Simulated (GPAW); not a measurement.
# O K edges of TaO2, NaWO3 and KBiO3

How do the cations around the absorber shape the O K edge?

Each spectrum comes from a core-hole supercell calculation (GPAW, LDA, excited-electron core hole (neutral cell), supercells with 5.5 to 7.4 Å between holes, Gaussian full width 0.9 eV up to 4 eV, rising linearly to 3.5 eV at 25 eV, without spin-orbit coupling). Logs are left out.

The database entry behind the starting cell is an old determination (1949), so it need not match the best structure at ambient conditions.

## 1. The absorbers

| crystal | absorber's surroundings | own zero (eV) | rising edge (eV) | first and strongest maxima up to 24 eV above its own zero, eV (height) |
| --- | --- | --- | --- | --- |
| TaO2 (P4_2/mnm) | 1 Ta at 2.02 Å and 2 Ta at 2.09 Å (distorted trigonal planar, site symmetry m2m) | 526.3 | 526.5 | 1.3 eV (1.41), 5.0 eV (2.24), 6.6 eV (2.03) and 10.8 eV (1.22) |
| NaWO3 (Pm-3m) | 2 W at 1.93 Å (linear, site symmetry 4/mmm) | 526.2 | 526.2 | 0.6 eV (1.63), 4.8 eV (1.55), 7.1 eV (2.05) and 11.0 eV (1.58) |
| KBiO3 (Pm-3m) | 2 Bi at 2.14 Å (linear, site symmetry 4/mmm) | 522.6 | 522.9 | 1.0 eV (1.27), 6.5 eV (2.69), 8.3 eV (2.53) and 18.9 eV (1.06) |

The rising edge is the photon energy at which the scaled intensity first reaches 0.6 (total-energy differences, less 8.8 eV, the free-atom term for the hole's spin); it carries a common error. In the free atom LDA prices this hole about 4 eV below PBE, which is itself good to a few eV.

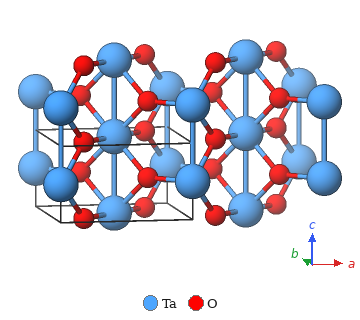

TaO2 (P4_2/mnm) (tantalum blue, oxygen red). 2×1×2 cells are drawn. Some periodic images of atoms are drawn too.

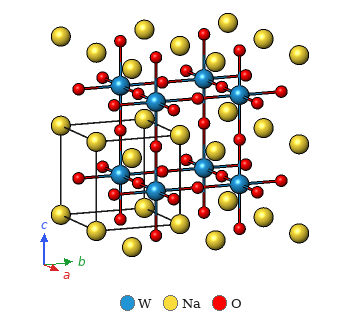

NaWO3 (Pm-3m) (tungsten blue, sodium yellow, oxygen red). 2×2×2 cells are drawn. Some periodic images of atoms are drawn too.

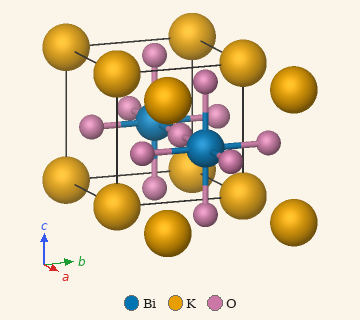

KBiO3 (Pm-3m) (bismuth blue, potassium orange, oxygen pink). 2×1×1 cells are drawn. Some periodic images of atoms are drawn too.

## 2. The spectra

Energy from 522.6 eV, the lowest zero; each curve has a mean of 1 over its first 20 eV:

| E (eV) | TaO2 | NaWO3 | KBiO3 |
| --- | --- | --- | --- |
| -2.0 | 0.00 | 0.00 | 0.00 |
| -0.5 | 0.00 | 0.00 | 0.07 |
| 1.0 | 0.00 | 0.00 | 1.27 |
| 2.5 | 0.00 | 0.00 | 0.31 |
| 4.0 | 0.73 | 1.45 | 0.04 |
| 5.5 | 1.15 | 0.66 | 1.13 |
| 7.0 | 0.59 | 0.45 | 2.45 |
| 8.5 | 2.18 | 1.54 | 2.48 |
| 10.0 | 1.94 | 1.77 | 1.22 |
| 11.5 | 1.49 | 1.97 | 0.89 |
| 13.0 | 1.10 | 0.97 | 0.61 |
| 14.5 | 1.21 | 1.58 | 0.27 |
| 16.0 | 0.84 | 0.93 | 0.54 |
| 17.5 | 0.52 | 0.39 | 0.92 |
| 19.0 | 0.36 | 0.34 | 1.06 |
| 20.5 | 0.37 | 0.42 | 0.82 |
| 22.0 | 0.59 | 0.73 | 0.63 |
| 23.5 | 0.78 | 0.99 | 0.72 |
| 25.0 | 0.67 | 0.83 | 0.94 |
| 26.5 | 0.53 | 0.46 | 1.28 |
| 28.0 | 0.51 | 0.29 | 1.50 |
| 29.5 | 0.60 | 0.28 | 1.51 |
| 31.0 | 0.85 | 0.41 | 1.32 |

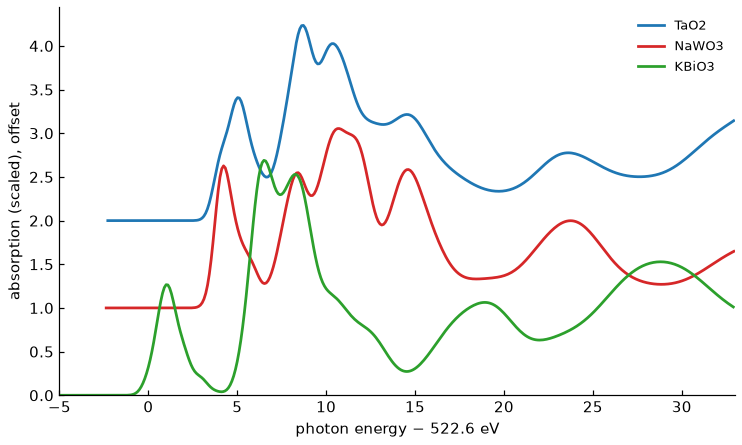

The O K edges.

## 3. Reading

After the best relative shift (up to 4 eV allowed) the most alike pair, NaWO3 (Pm-3m) and TaO2 (P4_2/mnm), differs by 27 % r.m.s., the least alike, KBiO3 (Pm-3m) and TaO2 (P4_2/mnm), by 41 %. Between 0 and 20 eV on the axis shown, these two part most near 6.6 eV, where KBiO3 (Pm-3m) is higher by 2.2. The rising edges span 3.6 eV, lowest for KBiO3 (Pm-3m). For TaO2 (P4_2/mnm): a K edge sees empty p states; the first features are O p mixed into the empty d states of the Ta neighbours, and the broad ones above probably into the cations' higher empty bands. For NaWO3 (Pm-3m): a K edge sees empty p states; the first features are O p mixed into the empty d states of the W neighbours, and the broad ones above probably into the cations' higher empty bands. For KBiO3 (Pm-3m): a K edge sees empty p states on the absorber.

 Lifetime broadening is put in by hand, and intensities beyond about 20 eV depend on it. An odd electron count makes a spin-paired run metallic (right for a metal, not for a magnetic or distorted insulator) in NaWO3 (Pm-3m). No gap over 0.35 eV is found on the unit cell's mesh (right for a metal, a fault of the functional for a small-gap or correlated insulator) in TaO2 (P4_2/mnm), NaWO3 (Pm-3m) and KBiO3 (Pm-3m). Some cells keep the holes under 6.5 Å apart, so shapes are probably not fully converged. The structures are entries of the Crystallography Open Database and the Materials Project (computed), used as given.

Wall times in the study that this comes from, which may hold more runs than are used here (GPAW, LDA, cutoff 500 eV), on shared hosts:

| run | formula | atoms | k-mesh | spectrum's k-mesh | empty bands | core hole | hardware | wall time |
| --- | --- | --- | --- | --- | --- | --- | --- | --- |
| SCF | KBiO3 | 5 | 6×6×6 | – | – | – | 4 MPI ranks of Arm Neoverse V2 | 12 s |
| SCF | KBiO3 | 20 | 4×4×4 | – | – | – | 4 MPI ranks of Arm Neoverse V2 | 2.1 min |
| core-level spectrum | KBiO3 | 20 | 4×4×4 | 5×5×5 | 189 | XCH | 4 MPI ranks of Arm Neoverse V2 | 12 min |
| SCF | NaWO3 | 5 | 7×7×7 | – | – | – | 4 MPI ranks of Intel Xeon 6975P-C (Granite Rapids) | 6.1 s |
| SCF | NaWO3 | 10 | 6×6×6 | – | – | – | 4 MPI ranks of Intel Xeon 6975P-C (Granite Rapids) | 26 s |
| core-level spectrum | NaWO3 | 10 | 6×6×6 | 8×8×8 | 82 | XCH | 4 MPI ranks of Intel Xeon 6975P-C (Granite Rapids) | 1.7 min |
| SCF | TaO2 | 6 | 5×5×9 | – | – | – | 4 MPI ranks of Arm Neoverse V2 | 14 s |
| SCF | TaO2 | 24 | 4×4×4 | – | – | – | 4 MPI ranks of Arm Neoverse V2 | 3.5 min |
| core-level spectrum | TaO2 | 24 | 4×4×4 | 6×6×6 | 214 | XCH | 4 MPI ranks of Arm Neoverse V2 | 21 min |

[Hosts, paths, dates, database ids (printed as entryN), source tags and the programs' standing remarks are cut or masked in the printed files.]
